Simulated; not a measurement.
Geometry relaxation of Ta₂₇N₂₆ (part 1 of 4)

- system: Ta₂₇N₂₆ (defect cell, 53 atoms in the cell)
- method: DFT PBE, scalar-relativistic, plane waves, PAW, spin-polarised

The structure derives from an entry of the Crystallography Open Database.

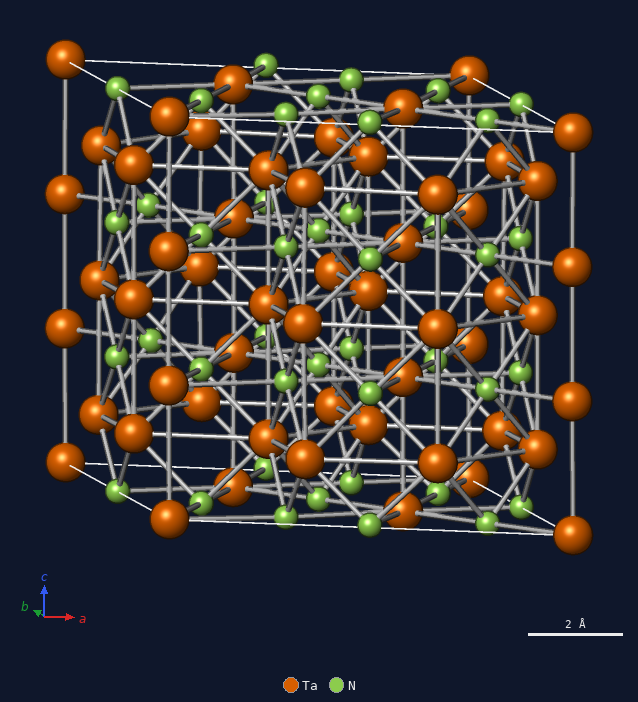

**Figure 1.** The input geometry (ball-and-stick view of the cell of the calculation, seen slightly off an axis). An atom can appear more than once, as a periodic image.

Summary:

| quantity | value |
| --- | --- |
| outcome | converged |
| electrons treated | 481 |
| free energy | −278214.5023 eV |
| Fermi energy | 19.508 eV |
| net moment of the cell | 0.00 μB |
| integrated absolute moment | 0.00 μB |
| final volume | 610.76 Å³ |
| largest force (length of the vector) at the end | 0.035 eV/Å |
| hardware | 8 threads of Intel Xeon (Granite Rapids), 32 GiB of memory available, shared host |
| wall time | 7.2 min (CPU time 56 min) |
| peak memory | 7.3 GiB |

The program warns: some starting moments were not kept. Spin–orbit coupling is left out, which matters for Ta.

Input file:
```yaml
crystal:
  lattice:
    - [7.7865, 4.495538, 0.0]
    - [-7.7865, 4.495538, 0.0]
    - [0.0, 0.0, 8.724]
  atoms:
    - { symbol: Ta, position: [0.0017526551, -0.0015387565, 0.0011902134] }
    - { symbol: Ta, position: [0.0, 0.0, 0.333333] }
    - { symbol: Ta, position: [0.0, 0.0, 0.666667] }
    - { symbol: Ta, position: [0.3319227704, 0.6696675228, -0.0010003988] }
    - { symbol: Ta, position: [0.333333, 0.666667, 0.333333] }
    - { symbol: Ta, position: [0.333333, 0.666667, 0.666667] }
    - { symbol: Ta, position: [0.666667, 0.333333, 0.0] }
    - { symbol: Ta, position: [0.666667, 0.333333, 0.333333] }
    - { symbol: Ta, position: [0.666667, 0.333333, 0.666667] }
    - { symbol: Ta, position: [0.333333, 0.333333, 0.166667] }
    - { symbol: Ta, position: [0.333333, 0.333333, 0.5] }
    - { symbol: Ta, position: [0.333333, 0.333333, 0.833333] }
    - { symbol: Ta, position: [0.666667, 0.0, 0.166667] }
    - { symbol: Ta, position: [0.666667, 0.0, 0.5] }
    - { symbol: Ta, position: [0.666667, 0.0, 0.833333] }
    - { symbol: Ta, position: [-0.0028498558, 0.6635543013, 0.1664529455], spin: 0.5 }
    - { symbol: Ta, position: [0.0, 0.666667, 0.5] }
    - { symbol: Ta, position: [0.0056445026, 0.6727702682, 0.8338864499], spin: 0.5 }
    - { symbol: Ta, position: [0.3394070006, 1.0019447594, 0.1633913782], spin: 0.5 }
    - { symbol: Ta, position: [0.333333, 1.0, 0.5] }
    - { symbol: Ta, position: [0.3372160861, 0.9943159219, 0.8383287427], spin: 0.5 }
    - { symbol: Ta, position: [0.666667, 0.666667, 0.166667] }
    - { symbol: Ta, position: [0.666667, 0.666667, 0.5] }
    - { symbol: Ta, position: [0.666667, 0.666667, 0.833333] }
    - { symbol: Ta, position: [0.0, 0.333333, 0.166667] }
    - { symbol: Ta, position: [0.0, 0.333333, 0.5] }
    - { symbol: Ta, position: [0.0, 0.333333, 0.833333] }
    - { symbol: "N", position: [0.1698027197, 0.8320245858, 0.333825352] }
    - { symbol: "N", position: [0.1642718723, 0.8338569357, 0.6690657613] }
    - { symbol: "N", position: [0.5, 0.5, 0.0] }
    - { symbol: "N", position: [0.5, 0.5, 0.333333] }
    - { symbol: "N", position: [0.5, 0.5, 0.666667] }
    - { symbol: "N", position: [0.833333, 0.166667, 0.0] }
    - { symbol: "N", position: [0.833333, 0.166667, 0.333333] }
    - { symbol: "N", position: [0.833333, 0.166667, 0.666667] }
    - { symbol: "N", position: [0.3332009953, 0.1662274952, -0.0042249408] }
    - { symbol: "N", position: [0.333333, 0.166667, 0.333333] }
    - { symbol: "N", position: [0.333333, 0.166667, 0.666667] }
    - { symbol: "N", position: [0.666667, 0.833333, 0.0] }
    - { symbol: "N", position: [0.666667, 0.833333, 0.333333] }
    - { symbol: "N", position: [0.666667, 0.833333, 0.666667] }
    - { symbol: "N", position: [0.002937439, 0.5028407784, -0.0005638717] }
    - { symbol: "N", position: [0.0, 0.5, 0.333333] }
    - { symbol: "N", position: [0.0, 0.5, 0.666667] }
    - { symbol: "N", position: [0.166667, 0.333333, 0.0] }
    - { symbol: "N", position: [0.166667, 0.333333, 0.333333] }
    - { symbol: "N", position: [0.166667, 0.333333, 0.666667] }
    - { symbol: "N", position: [0.4999248662, 0.0051373619, 0.0053178057] }
    - { symbol: "N", position: [0.5, 0.0, 0.333333] }
    - { symbol: "N", position: [0.5, 0.0, 0.666667] }
    - { symbol: "N", position: [0.8395533138, 0.6685268964, 0.0035056518] }
    - { symbol: "N", position: [0.833333, 0.666667, 0.333333] }
    - { symbol: "N", position: [0.833333, 0.666667, 0.666667] }
magnetization:
  spin_polarized: true
basis:
  ecutwfc: 420
  fft_grid_basis: typed
kpoints:
  mp_grid: { grid: [3, 3, 2] }
hamiltonian:
  xc: pbe
  pseudopotentials: { kind: paw }
scf:
  occupations: { method: gaussian, width: 0.05 }
output:
  forces: true
  stress: false
  eigenvalues: false
  bader: false
  write_density: false
  volumetric_format: npy
  populations: true
relax:
  adjacent_minimum: "off"
  max_steps: 30
  f_tol: 0.05
```

Launched with:
```bash
dft run input.yaml --threads 8 --pin off --max-ram 16384MiB --backend cpu --events-out ev --progress --plain --runs-dir out
```

Log:
```
settings of this run that can trade accuracy for cost: output.eigenvalues: false. Do not mix this run's numbers with those of runs without the same settings; the input reference describes each key
Engine: dft, x86_64-unknown-linux-gnu
Pseudopotentials: kind: paw
Pseudopotential: Ta, paw, valence charge 13, recommended cutoff 420 eV (normal), Ta.paw
Pseudopotential: N, paw, valence charge 5, recommended cutoff 420 eV (normal), N.paw
Functional definition: PBE
  parameter kappa = 0.804
  parameter beta = 0.06672455060314922
  exchange = pbe_x(kappa = kappa, mu = beta*pi^2/3)
  correlation = pbe_c(beta = beta)
Crystal: 53 atoms, lattice volume = 610.759 Å³
Basis set: ecut = 420 eV, 11873 PW (Γ), exchange–correlation on 128×128×120 points (8 copies of the dense FFT grid, shifted against one another)
Bands: 295, of which v1, the nominal top of the filled ones, is band 241 counted from 1 (240 counted from 0)
Symmetry: 1 space group operations
Space group: P1 (ITA 1), of the structure as read, at distance tolerance 8.5e-5 Å
Magnetic group: BNS 1.1 (UNI 1), of the structure as read, at distance tolerance 8.5e-5 Å
k-points: 10 of 18 (time reversal used)
Non-local potential: Ta, projectors of the file, l = 0: 3, l = 1: 2, l = 2: 2, l = 3: 1
Non-local potential: N, projectors of the file, l = 0: 2, l = 1: 2, l = 2: 1
PAW form: soft (Blöchl's): semilocal exchange-correlation on the pseudo side does not see the compensation charge
PAW one-centre angular grid: Ta, 590 points (default); XC on 64 Gauss nodes
PAW one-centre angular grid: N, 110 points (default); XC on 64 Gauss nodes
Initial density: superposition of atomic densities (chi_scale 0.1, normalization cell, long waves kept (reshape's long-wave potential 0.21 eV rms))
Starting moments: Σ|m| = 2 μB on 4 of 53 sites
Initial wavefunctions: pseudopotential atomic-orbital guess
Functional: x = pbe(κ = 0.804, μ = 0.2195149727645171), c = pbe(β = 0.06672455060314922)
SCF iter   1: F=—  HF=-278202.561699 eV  |F-HF|=—  |Δ(HF+E_count)|=         —  Δρ=3.95e-2 (↑3.94e-2 ↓3.95e-2)  dr2=6.02e1  dr2_m=7.56e-2  M=0.513 μB ∫|m|=0.871 μB  β_m=0.30  ethr=3.10e-3  ⟨swp⟩=5.6  Hψ=21954  notcnv=0  defer=214
Mixer restart at iter 1: flushing history
preconditioner: auto → Kerker (q_TF=auto, 2.622 Å⁻¹)  [metal: Δε(μ)=0.013 eV  Ē_g=9.506 eV  σ=0.050 eV  W_gap=0.15  n_scr=198 (ndim 8)  ℏωp=24.5 eV  f_vac=0.000  D(μ)=19.16/eV (n_scr^D=144)]
spin=Collinear: Kerker preconditioning applied to the charge; magnetization (m = ρ↑ − ρ↓) channel mixes plain (no charge-response kernel on spin).
SCF iter   2: F=—  HF=-278195.334391 eV  |F-HF|=—  |Δ(HF+E_count)|=    7.23e0  Δρ=2.51e-2 (↑2.50e-2 ↓2.51e-2)  dr2=2.28e1  dr2_m=4.57e-2  M=0.242 μB ∫|m|=0.738 μB  β_m=0.51  ethr=3.10e-3  ⟨swp⟩=2.0  Hψ=9045  notcnv=0  defer=930
SCF iter   3: F=—  HF=-278191.971352 eV  |F-HF|=—  |Δ(HF+E_count)|=    3.36e0  Δρ=9.01e-3 (↑8.78e-3 ↓9.01e-3)  dr2=3.87e0  dr2_m=7.95e-3  M=0.049 μB ∫|m|=0.421 μB  β_m=0.64  ethr=3.10e-3  ⟨swp⟩=2.1  Hψ=8157  notcnv=0  defer=932
SCF iter   4: F=—  HF=-278191.562762 eV  |F-HF|=—  |Δ(HF+E_count)|=   4.09e-1  Δρ=2.96e-3 (↑2.90e-3 ↓2.96e-3)  dr2=5.72e-1  dr2_m=1.07e-3  M=0.008 μB ∫|m|=0.174 μB  β_m=0.68  ethr=8.05e-4  ⟨swp⟩=2.2  Hψ=7356  notcnv=0  defer=958
SCF iter   5: F=—  HF=-278191.467163 eV  |F-HF|=—  |Δ(HF+E_count)|=   9.56e-2  Δρ=1.17e-3 (↑1.17e-3 ↓1.16e-3)  dr2=9.77e-2  dr2_m=1.66e-4  M=-0.001 μB ∫|m|=0.065 μB  β_m=0.74  ethr=1.19e-4  ⟨swp⟩=2.1  Hψ=7039  notcnv=0  defer=958
SCF iter   6: F=—  HF=-278191.472330 eV  |F-HF|=—  |Δ(HF+E_count)|=         —  Δρ=5.93e-4 (↑5.93e-4 ↓5.62e-4)  dr2=9.48e-3  dr2_m=1.35e-5  M=-0.002 μB ∫|m|=0.018 μB  β_m=0.74  ethr=2.03e-5  ⟨swp⟩=2.0  Hψ=7819  notcnv=0  defer=958
Mixer restart at iter 6: flushing history
SCF iter   7: F=—  HF=-278191.473686 eV  |F-HF|=—  |Δ(HF+E_count)|=   1.36e-3  Δρ=2.63e-4 (↑2.63e-4 ↓2.49e-4)  dr2=2.49e-3  dr2_m=3.42e-6  M=-0.001 μB ∫|m|=0.010 μB  β_m=0.87  ethr=1.97e-6  ⟨swp⟩=2.1  Hψ=8634  notcnv=0  defer=956
SCF iter   8: F=—  HF=-278191.473301 eV  |F-HF|=—  |Δ(HF+E_count)|=   3.86e-4  Δρ=1.43e-4 (↑1.43e-4 ↓1.42e-4)  dr2=7.32e-4  dr2_m=5.36e-7  M=-0.001 μB ∫|m|=0.004 μB  β_m=0.84  ethr=5.17e-7  ⟨swp⟩=2.0  Hψ=8506  notcnv=0  defer=956
SCF iter   9: F=—  HF=-278191.473200 eV  |F-HF|=—  |Δ(HF+E_count)|=   1.00e-4  Δρ=3.63e-5 (↑3.58e-5 ↓3.63e-5)  dr2=1.86e-4  dr2_m=4.06e-8  M=-0.000 μB ∫|m|=0.001 μB  β_m=0.92  ethr=1.52e-7  ⟨swp⟩=2.0  Hψ=8353  notcnv=0  defer=956
SCF iter  10: F=—  HF=-278191.473212 eV  |F-HF|=—  |Δ(HF+E_count)|=   1.21e-5  Δρ=2.07e-5 (↑1.95e-5 ↓2.07e-5)  dr2=6.58e-5  dr2_m=1.58e-8  M=-0.000 μB ∫|m|=0.001 μB  β_m=0.96  ethr=3.87e-8  ⟨swp⟩=2.0  Hψ=6121  notcnv=0  defer=956
SCF iter  11: F=-278191.473187 eV  HF=-278191.473207 eV  |F-HF|=2.01e-5  |Δ(HF+E_count)|=   5.09e-6  Δρ=1.95e-5 (↑1.95e-5 ↓1.92e-5)  dr2=2.19e-5  dr2_m=8.76e-10  M=-0.000 μB ∫|m|=0.000 μB  ethr=1.30e-8  ⟨swp⟩=2.0  Hψ=16247  notcnv=0
WARN: the starting moments were not kept: the SCF closed with an absolute magnetisation of 2.5e-4 μB, where they sum to 2 μB in size (4 sites). That is at most 0.1 of that sum. Measured as dr2_m measures the in/out step, that magnetisation stands 1.1e-9 eV from none, at or under the dr2_threshold of 6.3e-5 eV: it is no larger than a step whose dr2_m would equal this threshold. The system may hold no moment; this SCF shows only that its start led to no more than that. To try another start: raise the starting moments (crystal.atoms[].spin, magnetization.per_species, magnetization.initial_magnetization, or on a non-collinear deck that types none of these the spinor_matrix: blocks that start its atoms; where the total moment is fixed, keep their sum and leave initial_magnetization as it is; typed ones take the place of any that the run laid by itself, positive ones on a crystal's lanthanoids without a Hubbard term where scf.initial_density.shell_occupations: [] is typed) or, if the notice of its spin-set hold's release reads "site moments contracting" or "site moments show no strong build", lengthen the hold (scf.mixing.spin_hold: { on: { confirm: 4 } }). Each may lead to a state that holds a moment. A second SCF, from the converged charge density, with the starting moments and any scf.initial_density.shell_occupations laid on it anew, would have followed, and was not run: the deck does not ask for one (magnetization.retry_lost_moments is false, the default). To let it run, set magnetization.retry_lost_moments: true and run the deck again, where that key's refused combinations let it; where memory then withholds it, that run's warning says so.
SCF 1 converged in 11 iterations: F = -278191.473187 eV  dr2 = 2.19e-5
  greatest PAW one-centre occupation: 0.999 electrons in one spin orbital (limit 2), on the Ta atom at site 12 (counted from 0), in its partial waves of l = 0
relax step   1: F+E_penalty+E_count = -278191.47318727 eV  Δ(F+E_penalty+E_count) = +0.000e0 eV  max|allowed force component| = 1.661e0 eV/Å  Δτ_max = 0.0000 Å  (11 SCF iters, dr2 threshold 6.25e-5 eV, accepted)
Initial density: handed on by an earlier stage of this run
Starting moments: Σ|m| = 2 μB on 4 of 53 sites; this step starts from the density that it was given
Initial wavefunctions: those handed on with the density
iter 1 solved again at ethr=2.67e-4 eV; its pass at ethr=3.10e-3 eV (dr2=1.29e0 eV) is discarded
SCF iter   1: F=—  HF=-278192.037103 eV  |F-HF|=—  |Δ(HF+E_count)|=         —  Δρ=6.02e-3 (↑5.53e-3 ↓6.02e-3)  dr2=1.31e0  dr2_m=7.85e-3  M=-0.000 μB ∫|m|=0.040 μB  β_m=0.30  ethr=2.67e-4  ⟨swp⟩=1.4  Hψ=18679  notcnv=0  defer=934
preconditioner: auto → Resta (q_TF=auto, 2.622 Å⁻¹)  ε∞=8.0  [insulator: Δε(μ)=0.049 eV  Ē_g=9.221 eV  σ=0.050 eV  W_gap=0.51  n_scr=198 (ndim 8)  ℏωp=24.5 eV  f_vac=0.000  D(μ)=6.38/eV (n_scr^D=20)  ε∞_Penn≈8.0]
spin=Collinear: Resta preconditioning applied to the charge; magnetization (m = ρ↑ − ρ↓) channel mixes plain (no charge-response kernel on spin).
SCF iter   2: F=—  HF=-278191.909936 eV  |F-HF|=—  |Δ(HF+E_count)|=   1.27e-1  Δρ=3.93e-3 (↑3.57e-3 ↓3.93e-3)  dr2=3.74e-1  dr2_m=4.17e-3  M=-0.001 μB ∫|m|=0.031 μB  β_m=0.47  ethr=2.67e-4  ⟨swp⟩=2.0  Hψ=6005  notcnv=0  defer=944
preconditioner: auto → Kerker (q_TF=auto, 2.622 Å⁻¹)  [metal: Δε(μ)=0.046 eV  Ē_g=9.222 eV  σ=0.050 eV  W_gap=0.48  n_scr=198 (ndim 8)  ℏωp=24.5 eV  f_vac=0.000  D(μ)=6.26/eV (n_scr^D=20)]
spin=Collinear: Kerker preconditioning applied to the charge; magnetization (m = ρ↑ − ρ↓) channel mixes plain (no charge-response kernel on spin).
SCF iter   3: F=—  HF=-278191.853971 eV  |F-HF|=—  |Δ(HF+E_count)|=   5.60e-2  Δρ=1.56e-3 (↑1.45e-3 ↓1.56e-3)  dr2=5.69e-2  dr2_m=6.39e-4  M=-0.000 μB ∫|m|=0.016 μB  β_m=0.64  ethr=7.78e-5  ⟨swp⟩=2.0  Hψ=7272  notcnv=0  defer=944
SCF iter   4: F=—  HF=-278191.843960 eV  |F-HF|=—  |Δ(HF+E_count)|=   1.00e-2  Δρ=3.44e-4 (↑3.38e-4 ↓3.44e-4)  dr2=7.48e-3  dr2_m=1.45e-6  M=-0.000 μB ∫|m|=0.003 μB  β_m=0.70  ethr=1.18e-5  ⟨swp⟩=2.0  Hψ=9078  notcnv=0  defer=944
SCF iter   5: F=—  HF=-278191.843424 eV  |F-HF|=—  |Δ(HF+E_count)|=   5.36e-4  Δρ=1.43e-4 (↑1.34e-4 ↓1.43e-4)  dr2=1.00e-3  dr2_m=1.92e-6  M=-0.000 μB ∫|m|=0.001 μB  β_m=0.76  ethr=1.55e-6  ⟨swp⟩=2.0  Hψ=6523  notcnv=0  defer=944
SCF iter   6: F=—  HF=-278191.843461 eV  |F-HF|=—  |Δ(HF+E_count)|=   3.64e-5  Δρ=6.04e-5 (↑5.99e-5 ↓6.04e-5)  dr2=3.38e-4  dr2_m=1.82e-7  M=-0.000 μB ∫|m|=0.001 μB  β_m=0.88  ethr=2.08e-7  ⟨swp⟩=2.0  Hψ=7348  notcnv=0  defer=944
SCF iter   7: F=—  HF=-278191.843422 eV  |F-HF|=—  |Δ(HF+E_count)|=   3.91e-5  Δρ=2.69e-5 (↑2.69e-5 ↓2.69e-5)  dr2=9.07e-5  dr2_m=3.47e-9  M=-0.000 μB ∫|m|=0.000 μB  β_m=0.94  ethr=7.03e-8  ⟨swp⟩=2.0  Hψ=8026  notcnv=0  defer=944
SCF iter   8: F=-278191.843367 eV  HF=-278191.843451 eV  |F-HF|=8.39e-5  |Δ(HF+E_count)|=   2.95e-5  Δρ=3.26e-5 (↑3.26e-5 ↓3.25e-5)  dr2=8.99e-5  dr2_m=3.95e-10  M=-0.000 μB ∫|m|=0.000 μB  ethr=1.89e-8  ⟨swp⟩=2.0  Hψ=14554  notcnv=0
the starting moments were not kept: the SCF closed with an absolute magnetisation of 8.2e-5 μB, where they sum to 2 μB in size (4 sites). That is at most 0.1 of that sum. Measured as dr2_m measures the in/out step, that magnetisation stands 1.2e-10 eV from none, at or under the dr2_threshold of 1.0e-4 eV: it is no larger than a step whose dr2_m would equal this threshold.
SCF 2 converged in 8 iterations: F = -278191.843367 eV  dr2 = 8.99e-5
  greatest PAW one-centre occupation: 0.999 electrons in one spin orbital (limit 2), on the Ta atom at site 16 (counted from 0), in its partial waves of l = 0
relax step   2: F+E_penalty+E_count = -278191.84336734 eV  Δ(F+E_penalty+E_count) = -3.702e-1 eV  max|allowed force component| = 1.445e0 eV/Å  Δτ_max = 0.1941 Å  (8 SCF iters, dr2 threshold 1.00e-4 eV, accepted)
[... from here on the SCF iterations and repeated set-up lines of each step are left out, up to the last step ...]
SCF 3 converged in 7 iterations: F = -278192.855467 eV  dr2 = 6.52e-5
relax step   3: F+E_penalty+E_count = -278192.85546740 eV  Δ(F+E_penalty+E_count) = -1.012e0 eV  max|allowed force component| = 1.404e0 eV/Å  Δτ_max = 0.2000 Å  (7 SCF iters, dr2 threshold 1.00e-4 eV, accepted)
SCF 4 converged in 8 iterations: F = -278194.405194 eV  dr2 = 3.85e-5
relax step   4: F+E_penalty+E_count = -278194.40519429 eV  Δ(F+E_penalty+E_count) = -1.550e0 eV  max|allowed force component| = 1.974e0 eV/Å  Δτ_max = 0.1954 Å  (8 SCF iters, dr2 threshold 1.00e-4 eV, accepted)
SCF 5 converged in 7 iterations: F = -278197.123378 eV  dr2 = 2.46e-5
relax step   5: F+E_penalty+E_count = -278197.12337843 eV  Δ(F+E_penalty+E_count) = -2.718e0 eV  max|allowed force component| = 3.471e0 eV/Å  Δτ_max = 0.1951 Å  (7 SCF iters, dr2 threshold 1.00e-4 eV, accepted)
SCF 6 converged in 9 iterations: F = -278202.084795 eV  dr2 = 4.39e-5
relax step   6: F+E_penalty+E_count = -278202.08479479 eV  Δ(F+E_penalty+E_count) = -4.961e0 eV  max|allowed force component| = 2.838e0 eV/Å  Δτ_max = 0.1956 Å  (9 SCF iters, dr2 threshold 1.00e-4 eV, accepted)
SCF 7 converged in 8 iterations: F = -278207.420507 eV  dr2 = 3.14e-5
relax step   7: F+E_penalty+E_count = -278207.42050702 eV  Δ(F+E_penalty+E_count) = -5.336e0 eV  max|allowed force component| = 2.724e0 eV/Å  Δτ_max = 0.1992 Å  (8 SCF iters, dr2 threshold 1.00e-4 eV, accepted)
SCF 8 converged in 8 iterations: F = -278210.305430 eV  dr2 = 1.49e-5
relax step   8: F+E_penalty+E_count = -278210.30543001 eV  Δ(F+E_penalty+E_count) = -2.885e0 eV  max|allowed force component| = 2.577e0 eV/Å  Δτ_max = 0.1952 Å  (8 SCF iters, dr2 threshold 1.00e-4 eV, accepted)
SCF 9 converged in 6 iterations: F = -278211.943257 eV  dr2 = 6.68e-5
relax step   9: F+E_penalty+E_count = -278211.94325748 eV  Δ(F+E_penalty+E_count) = -1.638e0 eV  max|allowed force component| = 2.692e0 eV/Å  Δτ_max = 0.2000 Å  (6 SCF iters, dr2 threshold 1.00e-4 eV, accepted)
SCF 10 converged in 7 iterations: F = -278213.369125 eV  dr2 = 8.90e-5
```
